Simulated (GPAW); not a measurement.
**Second-order optical response of MgTe**

Wanted: χ(2) of MgTe below and across the gap.

Program: GPAW 26.7.0. Level of theory: DFT, LDA, plane-wave PAW (GPAW data sets), scalar-relativistic, independent-particle second-harmonic generation. Results are calculated unless marked as measured.

**1. The structure**

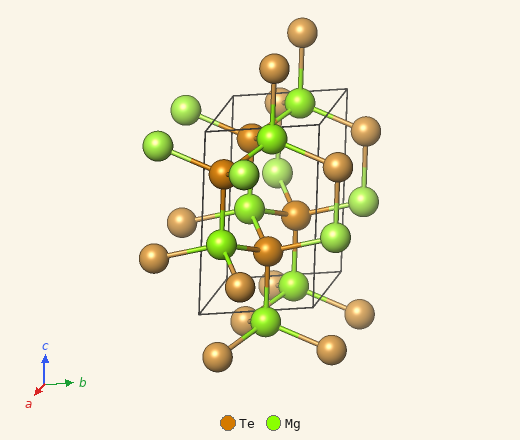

Start, viewed slightly off an axis; tellurium orange, magnesium green. 2×1×1 cells are drawn. Some periodic images of atoms are drawn too.

**2. Ground state**

The self-consistent density comes first; it also tells whether there is a gap, which decides the occupations and the need for a Drude term.

This step: DFT, LDA, plane-wave PAW (GPAW data sets), scalar-relativistic, ground state (GPAW 26.7.0).

gs.py

```python
from ase import Atoms
from ase.dft.bandgap import bandgap
from gpaw import GPAW, PW, FermiDirac

atoms = Atoms(['Te', 'Te', 'Mg', 'Mg'],
              cell=[[4.519999999997, 0.000000000000, 0.000000000000],
                    [-2.259999999998, 3.914434825103, 0.000000000000],
                    [0.000000000000, 0.000000000000, 7.330000000000]],
              scaled_positions=[[0.666666666667, 0.333333333333, 0.885000000000],
                                [0.333333333333, 0.666666666667, 0.385000000000],
                                [0.666666666667, 0.333333333333, 0.500000000000],
                                [0.333333333333, 0.666666666667, 0.000000000000]],
              pbc=[True, True, True])
atoms.calc = GPAW(mode=PW(400), xc='LDA', kpts={'size': (6, 6, 3), 'gamma': True},
                  occupations=FermiDirac(0.05), maxiter=150, txt='gs.txt')
print('energy (eV)', atoms.get_potential_energy())
print('Fermi level (eV)', atoms.calc.get_fermi_level())
print('valence electrons', atoms.calc.get_number_of_electrons())
print('gap (eV)', bandgap(atoms.calc, output=None)[0])
print('direct gap (eV)', bandgap(atoms.calc, direct=True, output=None)[0])
atoms.calc.write('gs.gpw')
```

Run with:

```console
> OMP_NUM_THREADS=1 python gs.py
```

Numbers of over 12 decimals in the logs are rounded to 6 here.

The log of the run:

```text
__  _  _
 | _ |_)|_||  |
 |__||  | ||/\| - 26.7.0

Versions:
  Python: 3.12.14
  ASE:    3.29.0
  Numpy:  2.5.5
  Scipy:  1.18.1
  Libxc:  7.0.0

Input parameters:
  mode=PW(ecut=400.0),
  kpts=MonkhorstPack(size=(6, 6, 3), gamma=True),
  maxiter=150,
  occupations=Occupations(name='fermi-dirac', width=0.05, fixmagmom=False),
  xc=XC(name='LDA')

Diagonalizing LCAO Hamiltonian
Converting LCAO to pw mode

            Te
[...]
|          8 |        -8.280 |     2.000 |
|          9 |        -7.631 |     2.000 |
[...]
|         22 |         8.378 |     0.000 |
|         23 |         9.463 |     0.000 |

Gap: 2.329 eV
Transition (v -> c):
  (s=0, k=0, n=15, [0.00, 0.00, 0.00]) -> (s=0, k=0, n=16, [0.00, 0.00, 0.00])
No difference between direct/indirect transitions

--- standard output ---
energy (eV) -14.774439
Fermi level (eV) 3.224473
valence electrons 32.0
gap (eV) 2.329094
direct gap (eV) 2.329094
[key lines of the parts left out:]
Converged in 8 steps
Free energy:     -14.774439
dipole moment: (-0.000061, -0.000115, -4.194141)  # |e|*Ang
```

The job ended after 17 s (1 thread of Arm Neoverse V1, shared host; peak memory 0.16 GiB).

Read-outs, printed or worked out from the files:

* energy: -14.77 eV
* Fermi energy: 3.224 eV
* gap on the k-mesh: 2.329 eV
* direct gap on the mesh: 2.329 eV
* electrons: 32

There is a gap, 2.33 eV on this mesh (points off the mesh can give less).

**3. Momentum matrix elements**

Second-order sums need momentum matrix elements between all pairs of bands on a mesh that isn't folded by the point group.

This step: DFT, LDA, plane-wave PAW (GPAW data sets), scalar-relativistic, bands at fixed density, momentum matrix elements (GPAW 26.7.0).

nlo.py

```python
from ase.dft.bandgap import bandgap
from gpaw import GPAW, FermiDirac
from gpaw.nlopt.matrixel import make_nlodata

calc = GPAW('gs.gpw').fixed_density(kpts={'size': (6, 6, 4), 'gamma': False}, nbands=38, convergence={'bands': 32},
                                    occupations=FermiDirac(0.001), symmetry={'point_group': False, 'time_reversal': True}, txt='nlo.txt')
print('gap (eV)', bandgap(calc, output=None)[0])
print('direct gap (eV)', bandgap(calc, direct=True, output=None)[0])
print('top band over the Fermi level (eV)', min(calc.get_eigenvalues(kpt=k)[31] for k in range(len(calc.get_ibz_k_points()))) - calc.get_fermi_level())
calc.write('nlo.gpw', mode='all')
make_nlodata('nlo.gpw', ni=4, nf=32).write('mml.npz')
```

Run with:

```console
> OMP_NUM_THREADS=1 python nlo.py
```

The log of the run:

```text
Diagonalizing LCAO Hamiltonian
Converting LCAO to pw mode
convergence criteria:
- Maximum integral of absolute [eigenst]ate change: 4e-08 eV^2 / valence electron
maximum number of iterations: 150

SCF iterations
|iter     |      energy | eigst |  dens |
|iter:   1||             | +2.20 |       |
|iter:   2||             | +1.08 |       |
|iter:   3||             | +0.12 |       |
[...]
|iter:  12||             | -6.79 |       |
|iter:  13||             | -7.37 |       |
|iter:  14||             | -7.87c|       |
SCF steps: 14
  __  _  _
 | _ |_)|_||  |
[...]
Versions:
  Python: 3.12.14
  ASE:    3.29.0
  Numpy:  2.5.5
  Scipy:  1.18.1
  Libxc:  7.0.0

Input parameters:
  mode=PW(ecut=400.0),
  convergence={'bands': 32},
  gpts=array([21, 21, 35]),
  kpts=MonkhorstPack(size=(6, 6, 4), gamma=False),
  maxiter=150,
  nbands=38,
  occupations=Occupations(name='fermi-dirac', width=0.001, fixmagmom=False),
  parallel={},
  symmetry=Symmetry(point_group=False),
  xc=XC(name='LDA')

--- standard output ---
gap (eV) 3.024490
direct gap (eV) 3.024490
top band over the Fermi level (eV) 9.777107
At least 0.01 GB of memory is required on master.
Calculating momentum matrix elements for spin channel 0.
5.929029s |----------------------------------------| Time: 2.971s
```

The job ended after 2.5 min (1 thread; peak memory 0.3 GiB).

Numbers from this step:

```
direct gap on the mesh : 3.024 eV
```

**4. Second-harmonic generation**

χ(2) couples two photons to one and vanishes in a crystal with a centre of inversion.

This step: DFT, LDA, plane-wave PAW (GPAW data sets), scalar-relativistic, independent-particle second-harmonic generation (GPAW 26.7.0).

shg.py

```python
import numpy as np
from gpaw.mpi import world
from gpaw.nlopt.basic import NLOData
from gpaw.nlopt.shg import get_shg

nlodata = NLOData.load('mml.npz', comm=world)
w = np.linspace(0.05, 6, 121)
for pol in ['xxz', 'zxx', 'zzz']:
    x = get_shg(nlodata, freqs=w, eta=0.1, pol=pol, eshift=0, gauge='lg', out_name=f'shg_{pol}.npy')
    np.savetxt(f'shg_{pol}.txt', np.c_[w, x[1].real * 1e12, x[1].imag * 1e12], fmt='%.5g', header='eV, Re and Im chi(2) in pm/V')
```

Run with:

```console
> OMP_NUM_THREADS=1 python shg.py
```

The log of the run:

```text

--- standard output ---
Calculating SHG spectrum (in 1 cores).
Calculation in the lg gauge for element xxz.
At least 15.50 MB of memory is required.
19.069330s |----------------------------------------| Time: 9.656s

Calculating SHG spectrum (in 1 cores).
Calculation in the lg gauge for element zxx.
At least 15.50 MB of memory is required.
19.004974s |----------------------------------------| Time: 9.475s

Calculating SHG spectrum (in 1 cores).
Calculation in the lg gauge for element zzz.
At least 15.50 MB of memory is required.
18.924105s |----------------------------------------| Time: 9.480s
```

Elapsed: 29 s, on 1 thread; peak memory 0.1 GiB.

Read-outs, printed or worked out from the files:

```
largest chi(2) component at low energy : 26.71 pm/V
largest chi(2) at a resonance          : 294.3 pm/V
```

Sum at mesh points, not converged in k. The |χ(2)(−2ω;ω,ω)| by pump photon energy:

| pump photon energy (eV) | xxz (pm/V) | zxx (pm/V) | zzz (pm/V) |
| --- | --- | --- | --- |
| 0.5 | 12.5 | 18.8 | 29.4 |
| 1.0 | 17.0 | 25.1 | 41.4 |
| 1.5 | 31.6 | 48.5 | 86.2 |
| 2.0 | 83.1 | 111 | 199 |
| 2.5 | 122 | 140 | 157 |
| 3.0 | 101 | 187 | 182 |
| 3.5 | 108 | 119 | 146 |
| 4.0 | 52.2 | 70.4 | 106 |
| 4.5 | 27.4 | 25.5 | 34.3 |
| 5.0 | 40.8 | 9.81 | 12.2 |
| 5.5 | 9.75 | 22.0 | 61.4 |
| 6.0 | 7.63 | 22.2 | 17.8 |

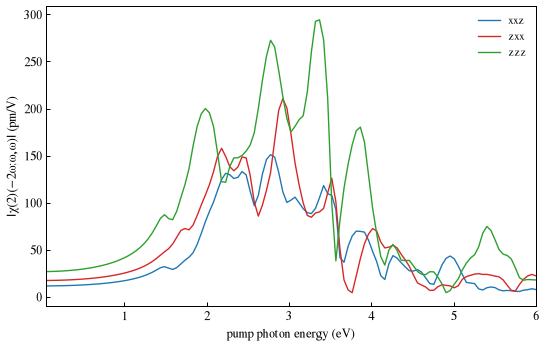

|χ(2)(−2ω;ω,ω)|, plotted against pump photon energy.

**5. Shift current**

The shift current is the intrinsic part of the bulk photovoltaic effect.

This step: DFT, LDA, plane-wave PAW (GPAW data sets), scalar-relativistic, independent-particle shift current (GPAW 26.7.0).

shift.py

```python
import numpy as np
from gpaw.mpi import world
from gpaw.nlopt.basic import NLOData
from gpaw.nlopt.shift import get_shift

nlodata = NLOData.load('mml.npz', comm=world)
w = np.linspace(0.0, 8, 121)
for pol in ['xxz', 'zxx', 'zzz']:
    x = get_shift(nlodata, freqs=w, eta=0.2, pol=pol, eshift=0, Etol=0.01, out_name=f'shift_{pol}.npy')
    np.savetxt(f'shift_{pol}.txt', np.c_[w, x[1].real * 1e6], fmt='%.5g', header='eV, sigma in uA/V^2')
```

Run with:

```console
> OMP_NUM_THREADS=1 python shift.py
```

The log of the run:

```text

--- standard output ---
Calculating shift current (in 1 cores).
Calculation for element xxz.
At least 15.50 MB of memory is required.
0.477339s |----------------------------------------| Time: 0.226s

Calculating shift current (in 1 cores).
Calculation for element zxx.
At least 15.50 MB of memory is required.
0.453512s |----------------------------------------| Time: 0.224s

Calculating shift current (in 1 cores).
Calculation for element zzz.
At least 15.50 MB of memory is required.
0.431677s |----------------------------------------| Time: 0.214s
```

Elapsed: 1.5 s, on 1 thread; peak memory 0.1 GiB.

This step gave:

```
largest shift conductivity in size : 50.66 uA/V²
```

Sum at mesh points, not converged in k. Shift-current conductivity against photon energy; values in uA/V²:

| photon energy (eV) | xxz | zxx | zzz |
| --- | --- | --- | --- |
| 0.0 | 0 | 0 | 0 |
| 0.5 | 0.0488 | 0.0373 | -0.124 |
| 1.0 | 0.104 | 0.0786 | -0.267 |
| 1.5 | 0.176 | 0.130 | -0.460 |
| 2.0 | 0.281 | 0.202 | -0.766 |
| 2.5 | 0.468 | 0.346 | -1.43 |
| 3.0 | 0.945 | 1.12 | -4.28 |
| 3.5 | 2.76 | 0.614 | -9.17 |
| 4.0 | 4.67 | -3.94 | -26.1 |
| 4.5 | 16.8 | 5.76 | -16.5 |
| 5.0 | 25.8 | 34.2 | -39.0 |
| 5.5 | 15.0 | 20.0 | -49.2 |
| 6.0 | 9.85 | 16.4 | -39.9 |
| 6.5 | 7.07 | 9.98 | -25.3 |
| 7.0 | -2.38 | 10.6 | -17.7 |
| 7.5 | 6.63 | 4.60 | -4.70 |
| 8.0 | 10.8 | 2.15 | -4.06 |

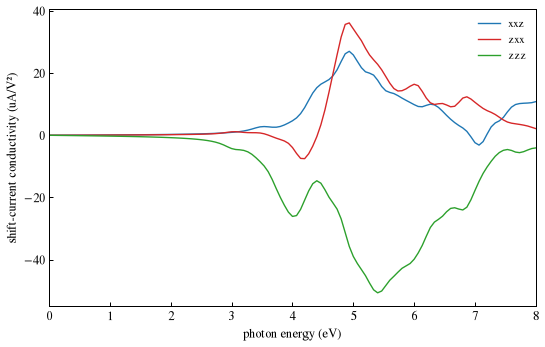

Shift-current conductivity, plotted against photon energy.

**6. Scissors in SHG of 1 eV**

The gap is opened by hand; the transitions move up and the static response falls.

This step: DFT, LDA, plane-wave PAW (GPAW data sets), scalar-relativistic, independent-particle second-harmonic generation (GPAW 26.7.0).

shg.py

```python
import numpy as np
from gpaw.mpi import world
from gpaw.nlopt.basic import NLOData
from gpaw.nlopt.shg import get_shg

nlodata = NLOData.load('mml.npz', comm=world)
w = np.linspace(0.05, 6, 121)
for pol in ['xxz', 'zxx']:
    x = get_shg(nlodata, freqs=w, eta=0.2, pol=pol, eshift=1, gauge='lg', out_name=f'shg_{pol}.npy')
    np.savetxt(f'shg_{pol}.txt', np.c_[w, x[1].real * 1e12, x[1].imag * 1e12], fmt='%.5g', header='eV, Re and Im chi(2) in pm/V')
```

Run with:

```console
> OMP_NUM_THREADS=1 python shg.py
```

The log of the run:

```text

--- standard output ---
Calculating SHG spectrum (in 1 cores).
Calculation in the lg gauge for element xxz.
At least 15.50 MB of memory is required.
18.903214s |----------------------------------------| Time: 9.438s

Calculating SHG spectrum (in 1 cores).
Calculation in the lg gauge for element zxx.
At least 15.50 MB of memory is required.
19.007395s |----------------------------------------| Time: 9.467s
```

It took 20 s on 1 thread; peak memory 0.1 GiB.

Numbers from this step:

- largest chi(2) component at low energy: 10.47 pm/V
- largest chi(2) at a resonance: 85.72 pm/V

Sum at mesh points, not converged in k. |χ(2)(−2ω;ω,ω)| against pump photon energy:

```csv
pump photon energy (eV),xxz (pm/V),zxx (pm/V)
0.5,7.50,11.0
1.0,9.03,13.1
1.5,12.9,18.4
2.0,22.4,33.9
2.5,51.7,68.7
3.0,74.3,78.7
3.5,65.7,79.2
4.0,58.0,42.3
4.5,31.6,24.7
5.0,25.9,24.2
5.5,18.3,3.41
6.0,9.04,6.17
```

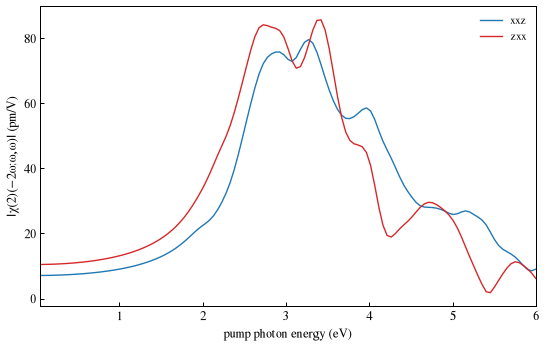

|χ(2)(−2ω;ω,ω)| against pump photon energy.

The low-energy χ(2) zxx goes from 17.3 to 10.5 pm/V, at about the same cost with the bands' step included (this step alone took 20 s, against 29 s).

**7. Results**

| Property | Result |
| --- | --- |
| largest chi(2) component at low energy (second-harmonic generation, zzz) | 26.7 pm/V |
| largest shift conductivity in size (shift current) | 50.7 uA/V² |
| largest chi(2) component at low energy (scissors in SHG of 1 eV, zxx) | 10.5 pm/V |

In words: χ(2) at low energy, read on the largest component that both runs hold, moves in “scissors in SHG of 1 eV” (-39 %). The largest component at low energy is 26.7 pm/V; the highest resonance of the components run reaches 294 pm/V on the program's fine grid, a height that hangs on mesh and broadening. Heights and fine structure depend on the k-mesh and the broadening typed. These are independent-particle sums without local fields or excitons; the scissors shift is typed, and χ(2) falls as the gap grows. Far below the gap xxz and zxx should agree (Kleinman symmetry); they don't here, so these values are doubtful. Spin-orbit coupling is left out although heavy atoms are present. Second-order sums converge slowly in k, and this mesh is coarse, so single components can be off by a large factor.

[Machine, clock and banner lines and Python warnings are left out of the logs.]

[Logs are printed without paths, hosts, clocks, repeated set-up lines and the standing remarks that a program may print on its own settings, such as how far it seeks lower states.]

[Hosts, paths, dates, database ids (printed as entryN), source tags and the programs' standing remarks are cut or masked in the printed files.]
